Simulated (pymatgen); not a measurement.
# Which structure gives this powder pattern?

A compound of boron and phosphorus in the ratio 1 : 1, with a density of 2.97 g/cm³, gives this powder pattern with Ag Kα radiation (0.5609 Å). What is its structure?

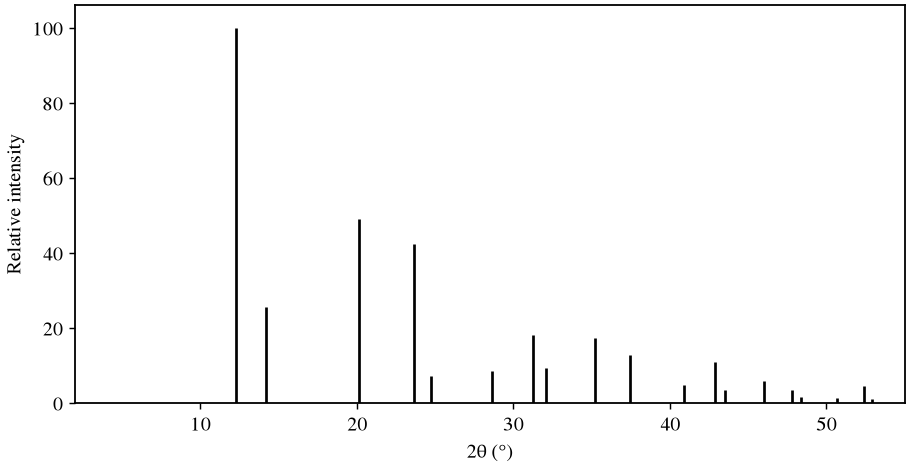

## Solution

1. With Ag Kα radiation (0.5609 Å) the first seven lines stand at 2θ = 12.29°, 14.20°, 20.13°, 23.66°, 24.72°, 28.62° and 31.25°. Their sin² θ stand to each other as 3, 4, 8, 11, 12, 16 and 19, sums of three squares. Only lines with all indices odd or all even occur, so the lattice is face-centred cubic, with a = 4.538 Å.
2. A formula unit weighs 41.8 g/mol. With the density of 2.97 g/cm³ the cell holds ρa³N_A/M = 4.00 of them, so four.
3. Four boron atoms on a face-centred lattice leave two likely places for the four phosphorus atoms: halfway along the edges (rock salt) or at a quarter of the cell's diagonals (zinc blende). In rock salt the two kinds scatter in phase for (200) and in opposite phase for (111); in zinc blende it is (200) that they weaken. Counting electrons, (200) should have about 2.2 times the intensity of (111) in rock salt and 0.22 times in zinc blende. The pattern shows 0.26, so it is zinc blende.

BP has the zinc blende structure, space group F4̄3m, a = 4.538 Å. Each atom has four neighbours of the other kind at √3a/4 = 1.97 Å. (The pattern is a simulation.)

Cost of the run (pymatgen, X-ray powder pattern, BP): 1.5 s of wall time on 1 thread of Arm Neoverse V1, shared host.
